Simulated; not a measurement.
**Geometry relaxation of BaNbS3 (part 1 of 2)**

BaNbS3 (P6₃/mmc, 10 atoms in the cell), computed with DFT r2SCAN, scalar-relativistic, plane waves, PAW, no spin polarisation.

The structure derives from a Materials Project entry. It belongs to a series of runs on one base structure; here: structure listed in a database for this formula (P6_3/mmc, No. 194).

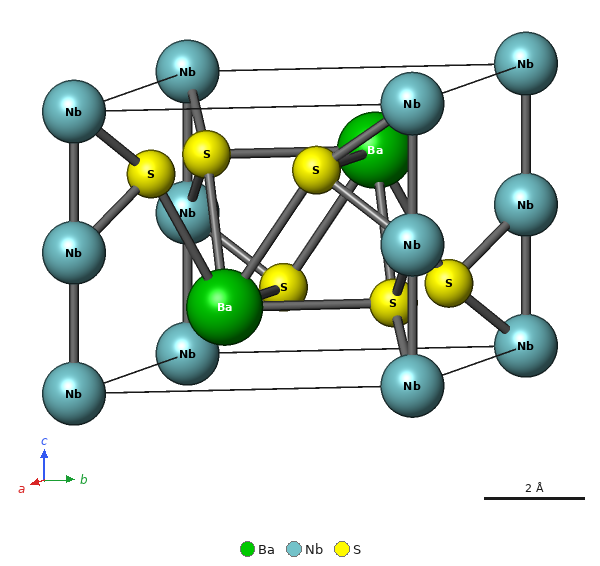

Fig. 1: The starting structure (ball-and-stick view of the cell of the calculation, seen slightly off an axis). An atom can appear more than once, as a periodic image.

## The input
```yaml
crystal:
  lattice:
    - [6.9526556348, 0.0, 0.0]
    - [-3.4763278174, 6.0211764035, 0.0]
    - [0.0, 0.0, 5.73582701]
  atoms:
    - { symbol: Ba, position: [0.66666667, 0.33333333, 0.25] }
    - { symbol: Ba, position: [0.33333333, 0.66666667, 0.75] }
    - { symbol: Nb, position: [0.0, 0.0, 0.0] }
    - { symbol: Nb, position: [0.0, 0.0, 0.5] }
    - { symbol: S, position: [0.82962653, 0.17037347, 0.75] }
    - { symbol: S, position: [0.65925306, 0.82962653, 0.25] }
    - { symbol: S, position: [0.17037347, 0.34074694, 0.25] }
    - { symbol: S, position: [0.82962653, 0.65925306, 0.75] }
    - { symbol: S, position: [0.34074694, 0.17037347, 0.75] }
    - { symbol: S, position: [0.17037347, 0.82962653, 0.25] }
basis:
  ecutwfc: 500
kpoints:
  mp_grid: { grid: [6, 6, 8] }
hamiltonian:
  xc: r2scan
scf:
  occupations: { method: gaussian, width: 0.1 }
output:
  forces: true
  stress: true
  eigenvalues: true
  write_density: true
  write_potential: true
  elf: true
  volumetric_format: npy
relax:
  adjacent_minimum: "off"
  f_tol: 0.01
  max_steps: 80
  cell: { stress_tol: 0.05 }
```

Hardware: 1 thread of Arm Neoverse V1, 24 GiB of memory available, shared host.

Command:
```bash
dft run input.yaml --threads 1 --pin off --max-ram 2560MiB --backend cpu --events-out ev --progress --plain --runs-dir out
```

## What the program printed
```
Engine: dft, aarch64-unknown-linux-gnu
Pseudopotentials: kind: paw
Pseudopotential: Ba, paw, valence charge 10, recommended cutoff 500 eV (meta_gga), Ba.paw
Pseudopotential: Nb, paw, valence charge 13, recommended cutoff 500 eV (meta_gga), Nb.paw
Pseudopotential: S, paw, valence charge 6, recommended cutoff 500 eV (meta_gga), S.paw
Functional definition: r2SCAN
  parameter k0 = 0.174
  parameter k1 = 0.065
  parameter a1 = 4.9479
  exchange = r2scan_x(k0 = k0, k1 = k1, a1 = a1)
  correlation = r2scan_c
Crystal: 10 atoms, lattice volume = 240.120 Å³
Basis set: ecut = 500 eV, 6105 PW (Γ), exchange–correlation on 216×216×180 points (64 copies of the dense FFT grid, shifted against one another)
Bands: 51, of which v1, the nominal top of the filled ones, is band 41 counted from 1 (40 counted from 0)
Symmetry: 24 space group operations
Space group: P63/mmc (ITA 194), of the structure as read, at distance tolerance 6.2e-5 Å
k-points: 35 of 288
Non-local potential: Ba, projectors of the file, l = 0: 3, l = 1: 2, l = 2: 2, l = 3: 2
Non-local potential: Nb, projectors of the file, l = 0: 3, l = 1: 2, l = 2: 2, l = 3: 1
Non-local potential: S, projectors of the file, l = 0: 2, l = 1: 2, l = 2: 2
PAW form: soft (Blöchl's): semilocal exchange-correlation on the pseudo side does not see the compensation charge
PAW frozen core: Ba, regenerated for the run's functional (the file was generated under x = pbe(κ = 0.804, μ = 0.2195149727645171), c = pbe(β = 0.06672455060314922))
PAW frozen core: Nb, regenerated for the run's functional (the file was generated under x = pbe(κ = 0.804, μ = 0.2195149727645171), c = pbe(β = 0.06672455060314922))
PAW frozen core: S, regenerated for the run's functional (the file was generated under x = pbe(κ = 0.804, μ = 0.2195149727645171), c = pbe(β = 0.06672455060314922))
PAW one-centre angular grid: Ba, 302 points (default); XC on 160 Gauss nodes
PAW one-centre angular grid: Nb, 590 points (default); XC on 160 Gauss nodes
PAW one-centre angular grid: S, 302 points (default); XC on 160 Gauss nodes
Initial density: superposition of atomic densities (neutral atoms: chi_scale 0, normalization atom), corrected by the library's trained network
Initial wavefunctions: pseudopotential atomic-orbital guess
Functional: x = r2scan, c = r2scan; τ floored in thin density (d = 2e-4 eV/Å³)
SCF iter   1: F=—  HF=-26508.444447 eV  |F-HF|=—  |Δ(HF+E_count)|=         —  Δρ=9.28e-3  dr2=4.95e-1  dr2_τ=1.21e-1  ethr=1.77e-3  ⟨swp⟩=9.3  Hψ=7994  notcnv=0
preconditioner: auto → Kerker (q_TF=auto, 2.281 Å⁻¹)  [metal: Δε(μ)=0.049 eV  Ē_g=9.588 eV  σ=0.100 eV  W_gap=0.27  n_scr=46 (ndim 8)  ℏωp=18.9 eV  f_vac=0.000  D(μ)=2.44/eV (n_scr^D=8)]
SCF iter   2: F=—  HF=-26508.490261 eV  |F-HF|=—  |Δ(HF+E_count)|=   4.58e-2  Δρ=3.53e-3  dr2=3.94e-2  dr2_τ=9.74e-3  ethr=6.04e-4  ⟨swp⟩=2.7  Hψ=2915  notcnv=0  defer=119
SCF iter   3: F=—  HF=-26508.489043 eV  |F-HF|=—  |Δ(HF+E_count)|=   1.22e-3  Δρ=1.47e-3  dr2=4.46e-3  dr2_τ=2.23e-4  ethr=4.80e-5  ⟨swp⟩=2.1  Hψ=2322  notcnv=0  defer=119
SCF iter   4: F=—  HF=-26508.489420 eV  |F-HF|=—  |Δ(HF+E_count)|=   3.77e-4  Δρ=2.34e-4  dr2=2.49e-4  dr2_τ=1.40e-5  ethr=5.44e-6  ⟨swp⟩=2.6  Hψ=3093  notcnv=0  defer=119
SCF iter   5: F=—  HF=-26508.489438 eV  |F-HF|=—  |Δ(HF+E_count)|=   1.80e-5  Δρ=7.82e-5  dr2=3.00e-5  dr2_τ=1.24e-6  ethr=3.03e-7  ⟨swp⟩=2.0  Hψ=2638  notcnv=0  defer=119
SCF iter   6: F=—  HF=-26508.489353 eV  |F-HF|=—  |Δ(HF+E_count)|=   8.52e-5  Δρ=2.60e-5  dr2=2.54e-6  dr2_τ=7.43e-8  ethr=3.65e-8  ⟨swp⟩=2.0  Hψ=2841  notcnv=0  defer=119
SCF iter   7: F=—  HF=-26508.489354 eV  |F-HF|=—  |Δ(HF+E_count)|=   7.75e-7  Δρ=5.43e-6  dr2=1.25e-7  dr2_τ=4.20e-9  ethr=3.09e-9  ⟨swp⟩=2.0  Hψ=2742  notcnv=0  defer=119
SCF iter   8: F=-26508.489354 eV  HF=-26508.489354 eV  |F-HF|=1.58e-9  |Δ(HF+E_count)|=   3.15e-8  Δρ=1.16e-6  dr2=4.52e-9  dr2_τ=3.73e-10  ethr=1.22e-10  ⟨swp⟩=16.6  Hψ=13326  notcnv=0
SCF 1 converged in 8 iterations: F = -26508.489354 eV  dr2 = 4.52e-9
  greatest PAW one-centre occupation: 1.000 electrons in one spin orbital (limit 2), on the Nb atom at site 3 (counted from 0), in its partial waves of l = 0
relax step   1: F+E_penalty+E_count = -26508.48935364 eV  Δ(F+E_penalty+E_count) = +0.000e0 eV  max|allowed force component| = 1.619e-1 eV/Å  Δτ_max = 0.0000 Å  P = -1.064 GPa  Ω = 240.120 Å³  (8 SCF iters, dr2 threshold 1.00e-7 eV, accepted)
Crystal: 10 atoms, lattice volume = 236.306 Å³
Basis set: ecut = 500 eV, 6033 PW (Γ), exchange–correlation on 216×216×180 points (64 copies of the dense FFT grid, shifted against one another)
Initial density: handed on by an earlier stage of this run
Initial wavefunctions: those handed on with the density
iter 1 solved again at ethr=2.95e-6 eV; its pass at ethr=3.10e-3 eV (dr2=2.42e-3 eV) is discarded
SCF iter   1: F=—  HF=-26508.476716 eV  |F-HF|=—  |Δ(HF+E_count)|=         —  Δρ=7.21e-4  dr2=2.81e-3  dr2_τ=1.23e-2  ethr=2.95e-6  ⟨swp⟩=1.7  Hψ=8355  notcnv=0
preconditioner: auto → Kerker (q_TF=auto, 2.287 Å⁻¹)  [metal: Δε(μ)=0.061 eV  Ē_g=9.518 eV  σ=0.100 eV  W_gap=0.32  n_scr=46 (ndim 8)  ℏωp=19.0 eV  f_vac=0.000  D(μ)=2.78/eV (n_scr^D=8)]
SCF iter   2: F=—  HF=-26508.496885 eV  |F-HF|=—  |Δ(HF+E_count)|=   2.02e-2  Δρ=4.89e-4  dr2=6.27e-4  dr2_τ=5.41e-5  ethr=2.95e-6  ⟨swp⟩=2.0  Hψ=3230  notcnv=0
SCF iter   3: F=—  HF=-26508.496731 eV  |F-HF|=—  |Δ(HF+E_count)|=   1.54e-4  Δρ=2.61e-4  dr2=1.86e-4  dr2_τ=9.35e-6  ethr=7.65e-7  ⟨swp⟩=2.0  Hψ=2729  notcnv=0
SCF iter   4: F=—  HF=-26508.496739 eV  |F-HF|=—  |Δ(HF+E_count)|=   7.85e-6  Δρ=1.16e-4  dr2=4.21e-5  dr2_τ=1.28e-6  ethr=2.26e-7  ⟨swp⟩=2.0  Hψ=2875  notcnv=0
SCF iter   5: F=—  HF=-26508.496739 eV  |F-HF|=—  |Δ(HF+E_count)|=   4.54e-8  Δρ=2.94e-5  dr2=3.58e-6  dr2_τ=1.54e-7  ethr=5.13e-8  ⟨swp⟩=2.3  Hψ=2984  notcnv=0
SCF iter   6: F=-26508.496739 eV  HF=-26508.496739 eV  |F-HF|=9.33e-8  |Δ(HF+E_count)|=   1.78e-7  Δρ=5.74e-6  dr2=1.89e-7  dr2_τ=5.01e-9  ethr=1.22e-9  ⟨swp⟩=12.8  Hψ=14408  notcnv=0
SCF 2 converged in 6 iterations: F = -26508.496739 eV  dr2 = 1.89e-7
relax step   2: F+E_penalty+E_count = -26508.49673869 eV  Δ(F+E_penalty+E_count) = -7.385e-3 eV  max|allowed force component| = 1.148e-1 eV/Å  Δτ_max = 0.0057 Å  P = +0.569 GPa  Ω = 236.306 Å³  energy of the carried Pulay correction = +5.706e-4 eV  (6 SCF iters, dr2 threshold 1.00e-6 eV, accepted)
Crystal: 10 atoms, lattice volume = 237.055 Å³
Basis set: ecut = 500 eV, 6081 PW (Γ), exchange–correlation on 216×216×180 points (64 copies of the dense FFT grid, shifted against one another)
iter 1 solved again at ethr=7.94e-7 eV; its pass at ethr=3.10e-3 eV (dr2=6.51e-4 eV) is discarded
SCF iter   1: F=—  HF=-26508.498523 eV  |F-HF|=—  |Δ(HF+E_count)|=         —  Δρ=3.25e-4  dr2=6.66e-4  dr2_τ=1.68e-3  ethr=7.94e-7  ⟨swp⟩=3.0  Hψ=8777  notcnv=0
preconditioner: auto → Kerker (q_TF=auto, 2.286 Å⁻¹)  [metal: Δε(μ)=0.063 eV  Ē_g=9.493 eV  σ=0.100 eV  W_gap=0.33  n_scr=46 (ndim 8)  ℏωp=19.0 eV  f_vac=0.000  D(μ)=2.79/eV (n_scr^D=8)]
SCF iter   2: F=—  HF=-26508.500089 eV  |F-HF|=—  |Δ(HF+E_count)|=   1.57e-3  Δρ=1.77e-4  dr2=1.10e-4  dr2_τ=8.65e-6  ethr=7.94e-7  ⟨swp⟩=2.0  Hψ=3118  notcnv=0
SCF iter   3: F=—  HF=-26508.500078 eV  |F-HF|=—  |Δ(HF+E_count)|=   1.10e-5  Δρ=7.81e-5  dr2=3.10e-5  dr2_τ=2.55e-6  ethr=1.34e-7  ⟨swp⟩=2.1  Hψ=2847  notcnv=0
SCF iter   4: F=—  HF=-26508.500075 eV  |F-HF|=—  |Δ(HF+E_count)|=   2.87e-6  Δρ=2.35e-5  dr2=2.20e-6  dr2_τ=3.36e-8  ethr=3.78e-8  ⟨swp⟩=2.7  Hψ=2866  notcnv=0
SCF iter   5: F=-26508.500075 eV  HF=-26508.500075 eV  |F-HF|=7.05e-9  |Δ(HF+E_count)|=   1.25e-7  Δρ=5.82e-6  dr2=1.52e-7  dr2_τ=1.57e-8  ethr=1.22e-9  ⟨swp⟩=12.3  Hψ=14070  notcnv=0
SCF 3 converged in 5 iterations: F = -26508.500075 eV  dr2 = 1.52e-7
relax step   3: F+E_penalty+E_count = -26508.50007510 eV  Δ(F+E_penalty+E_count) = -3.336e-3 eV  max|allowed force component| = 1.013e-2 eV/Å  Δτ_max = 0.0054 Å  P = +0.010 GPa  Ω = 237.055 Å³  energy of the carried Pulay correction = +4.578e-4 eV  (5 SCF iters, dr2 threshold 1.00e-6 eV, accepted)
Crystal: 10 atoms, lattice volume = 237.391 Å³
iter 1 solved again at ethr=4.09e-8 eV; its pass at ethr=3.10e-3 eV (dr2=3.35e-5 eV) is discarded
SCF iter   1: F=—  HF=-26508.499983 eV  |F-HF|=—  |Δ(HF+E_count)|=         —  Δρ=9.37e-5  dr2=3.19e-5  dr2_τ=1.30e-4  ethr=4.09e-8  ⟨swp⟩=3.4  Hψ=8918  notcnv=0
preconditioner: auto → Kerker (q_TF=auto, 2.285 Å⁻¹)  [metal: Δε(μ)=0.060 eV  Ē_g=9.490 eV  σ=0.100 eV  W_gap=0.31  n_scr=46 (ndim 8)  ℏωp=19.0 eV  f_vac=0.000  D(μ)=2.79/eV (n_scr^D=8)]
SCF iter   2: F=—  HF=-26508.500196 eV  |F-HF|=—  |Δ(HF+E_count)|=   2.13e-4  Δρ=6.63e-5  dr2=2.16e-5  dr2_τ=3.19e-7  ethr=3.88e-8  ⟨swp⟩=2.0  Hψ=3230  notcnv=0
SCF iter   3: F=—  HF=-26508.500182 eV  |F-HF|=—  |Δ(HF+E_count)|=   1.49e-5  Δρ=3.19e-5  dr2=5.59e-6  dr2_τ=7.61e-7  ethr=2.64e-8  ⟨swp⟩=2.1  Hψ=2668  notcnv=0
SCF iter   4: F=—  HF=-26508.500095 eV  |F-HF|=—  |Δ(HF+E_count)|=   8.70e-5  Δρ=1.28e-5  dr2=8.31e-7  dr2_τ=4.57e-8  ethr=6.82e-9  ⟨swp⟩=2.3  Hψ=2405  notcnv=0
SCF iter   5: F=—  HF=-26508.500094 eV  |F-HF|=—  |Δ(HF+E_count)|=   2.99e-8  Δρ=5.13e-6  dr2=1.06e-7  dr2_τ=4.11e-9  ethr=1.01e-9  ⟨swp⟩=2.0  Hψ=2727  notcnv=0
SCF iter   6: F=-26508.500094 eV  HF=-26508.500094 eV  |F-HF|=1.02e-9  |Δ(HF+E_count)|=   5.38e-9  Δρ=9.62e-7  dr2=2.62e-9  dr2_τ=1.16e-10  ethr=7.83e-12  ⟨swp⟩=6.9  Hψ=11786  notcnv=0
SCF 4 converged in 6 iterations: F = -26508.500094 eV  dr2 = 2.62e-9
relax step   4: F+E_penalty+E_count = -26508.50009450 eV  Δ(F+E_penalty+E_count) = -1.940e-5 eV  max|allowed force component| = 1.081e-3 eV/Å  Δτ_max = 0.0017 Å  P = -0.021 GPa  Ω = 237.391 Å³  energy of the carried Pulay correction = +4.073e-4 eV  (6 SCF iters, dr2 threshold 6.42e-9 eV, accepted)
Initial wavefunctions: pseudopotential atomic-orbital guess (no wavefunctions were taken with the density)
iter 1 solved again at ethr=3.65e-7 eV; its pass at ethr=3.10e-3 eV (dr2=3.00e-4 eV) is discarded
SCF iter   1: F=—  HF=-26508.499792 eV  |F-HF|=—  |Δ(HF+E_count)|=         —  Δρ=1.42e-5  dr2=5.41e-8  dr2_τ=5.45e-7  ethr=3.65e-7  ⟨swp⟩=3.3  Hψ=12643  notcnv=0
eigensolver tolerance schedule: the retry pair's looser diagonalisation over-reported the residual by 5535.79 of it (diagonalisation noise at 1.88 of the residual, at the tolerance the schedule requests for it); recorded, not acted on — ethr = c·dr2/N_el stays at c = 1.0e-1
preconditioner: auto → Kerker (q_TF=auto, 2.285 Å⁻¹)  [metal: Δε(μ)=0.060 eV  Ē_g=9.491 eV  σ=0.100 eV  W_gap=0.32  n_scr=46 (ndim 8)  ℏωp=19.0 eV  f_vac=0.000  D(μ)=2.79/eV (n_scr^D=8)]
SCF iter   2: F=—  HF=-26508.499701 eV  |F-HF|=—  |Δ(HF+E_count)|=   9.07e-5  Δρ=7.63e-6  dr2=1.53e-8  dr2_τ=2.17e-8  ethr=6.60e-11  ⟨swp⟩=3.0  Hψ=3896  notcnv=0
SCF iter   3: F=—  HF=-26508.499701 eV  |F-HF|=—  |Δ(HF+E_count)|=   3.87e-8  Δρ=6.67e-7  dr2=1.31e-9  dr2_τ=3.92e-10  ethr=1.87e-11  ⟨swp⟩=2.0  Hψ=3225  notcnv=0
SCF iter   4: F=—  HF=-26508.499701 eV  |F-HF|=—  |Δ(HF+E_count)|=  1.89e-10  Δρ=2.23e-7  dr2=1.95e-10  dr2_τ=1.50e-11  ethr=1.59e-12  ⟨swp⟩=2.3  Hψ=2377  notcnv=0
SCF iter   5: F=-26508.499701 eV  HF=-26508.499701 eV  |F-HF|=3.64e-11  |Δ(HF+E_count)|=  1.46e-11  Δρ=1.13e-7  dr2=6.75e-11  dr2_τ=2.69e-12  ethr=1.00e-12  ⟨swp⟩=9.5  Hψ=9518  notcnv=0
SCF 5 converged in 5 iterations: F = -26508.499701 eV  dr2 = 6.75e-11
relax step   5: F+E_penalty+E_count = -26508.49970135 eV  Δ(F+E_penalty+E_count) = +3.931e-4 eV  max|allowed force component| = 1.065e-3 eV/Å  Δτ_max = 0.0000 Å  P = -0.022 GPa  Ω = 237.391 Å³  stress off target by 2.66e-2 GPa  SCF on the basis re-selected at this cell (its energy is not comparable with the rows above)  (5 SCF iters)
```

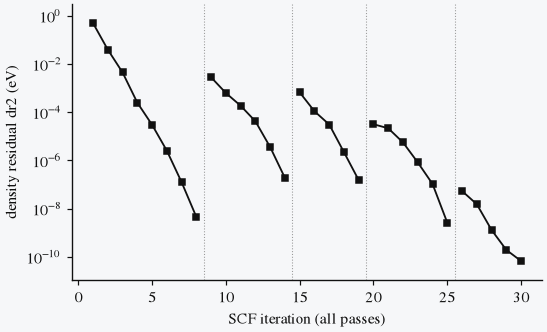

Fig. 2: Convergence of the self-consistent field: density residual dr2 against the SCF iteration. The dotted lines part the SCF passes of the relaxation: geometry steps, rejected trials and re-solves on a re-selected basis. The 5 passes take 5 to 8 iterations each, 30 in all.

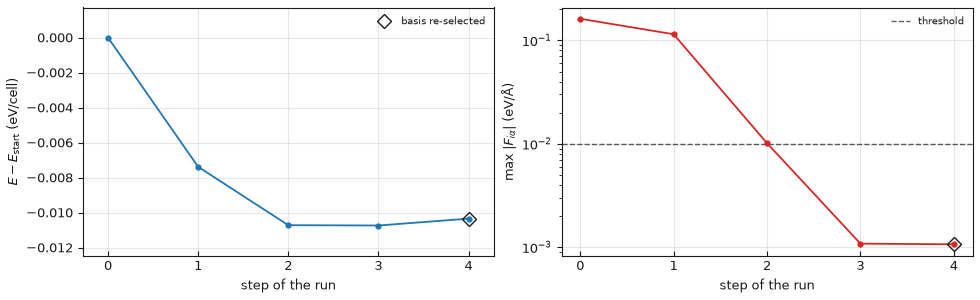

Fig. 3: Progress of the relaxation, step by step (the first geometry is step 0 here and step 1 in the log). The atoms keep their places relative to the cell (all moves are under 0.005 Å). The volume changes by −1.1 %, with a = b 6.953 → 6.927 Å (−0.4 %), c 5.736 → 5.713 Å (−0.4 %). Distances before and after: Ba1–S10 3.477 → 3.464 Å, Nb3–Nb4 2.868 → 2.856 Å, Nb3–S10 2.503 → 2.492 Å. The space group stays P6_3/mmc (No. 194). The energy falls by 10.7 meV per cell of the calculation in 3 geometry steps. The largest force component goes from 0.16 to 0.0011 eV/Å. Pressure: −1.06 GPa at the start and −0.02 GPa at the end. A last SCF at the same geometry on a re-selected plane-wave basis shifts the energy by +0.4 meV per cell of the calculation. (Atoms are counted from 1 in the order of the input.)

```
basis re-selected at this cell: Δ(F+E_penalty+E_count) = +3.931e-4 eV, ΔP = -0.000 GPa vs the last step (what re-selecting the basis moved, of the pressure what is left beyond the Pulay correction that the steps carried, after the strain that the cell walked since its last selection, with what the two solves' SCF thresholds leave and, on support functions, any second-order correction that the steps lacked; it is no measure of the basis error at this ecutwfc). This SCF's stress stands 2.66e-2 GPa from its target on what of the cell is left free (relax.cell.stress_tol is 5.00e-2 GPa) and its largest allowed force component is 1.06e-3 eV/Å (relax.f_tol is 1.00e-2 eV/Å): within both
SCF converged after 5 iterations
Free energy (F): -26508.499701 eV
Harris-Foulkes:  -26508.499701 eV  (|F-HF|=3.64e-11)
Internal energy: -26508.485769 eV  (E = F + TS)
E sigma→0 (E₀):  -26508.492735 eV
Entropy (-TS):   -0.013932 eV (-1.393 meV/atom)
Fermi energy:    9.554596 eV
```

Cost: the r2SCAN cell relaxation behind this (10 atoms in its input) took 6.6 min of wall time on one thread of Arm Neoverse V1. The machine was shared, so the time is rough. The program was a development build.
